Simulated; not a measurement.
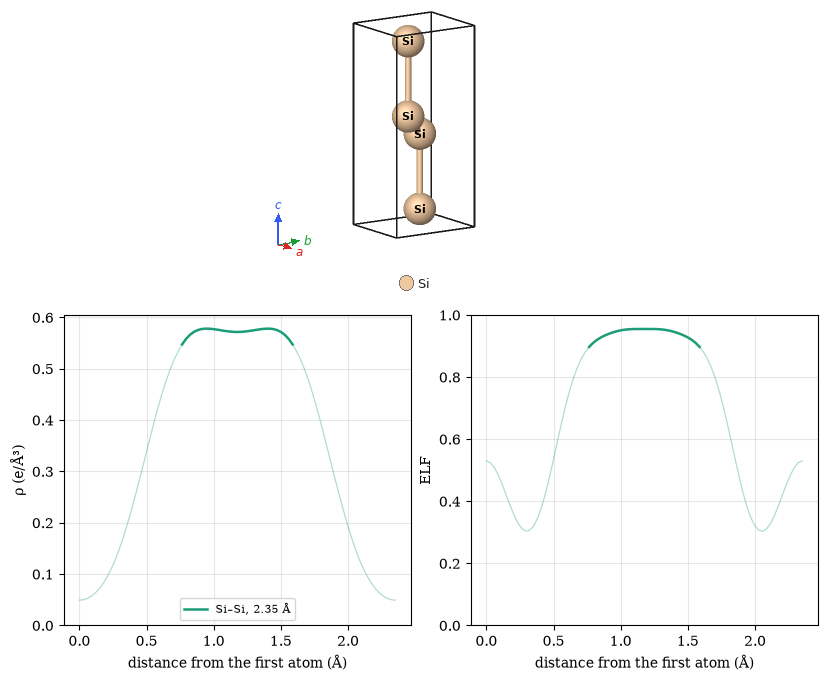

Si. Valence charge density (pseudo) and ELF along straight lines between neighbouring atoms. Thin, pale parts lie inside the atomic spheres. The structure is drawn too.

Space group P6₃/mmc; a structure from a database of computed crystals, not necessarily the ambient phase.

Theory: Kohn-Sham DFT of a periodic cell, PBE, built-in PAW.

Core electrons are frozen (PAW), and the valence fields are smoothed inside the atomic spheres.

Q: What kind of bonding do the profiles show?

A: Si–Si (2.35 Å): ρ is about 0.57 e/Å³ halfway; the ELF peaks at about 0.95 between the atoms: localised, covalent bonding.

Cost: a run of the PBE single point behind this (4 atoms in its input) took 1.6 s of wall time on one thread of Intel Xeon at 2.3 GHz, with a peak memory of 0.35 GiB. The host was shared with other jobs. The program was a development build.
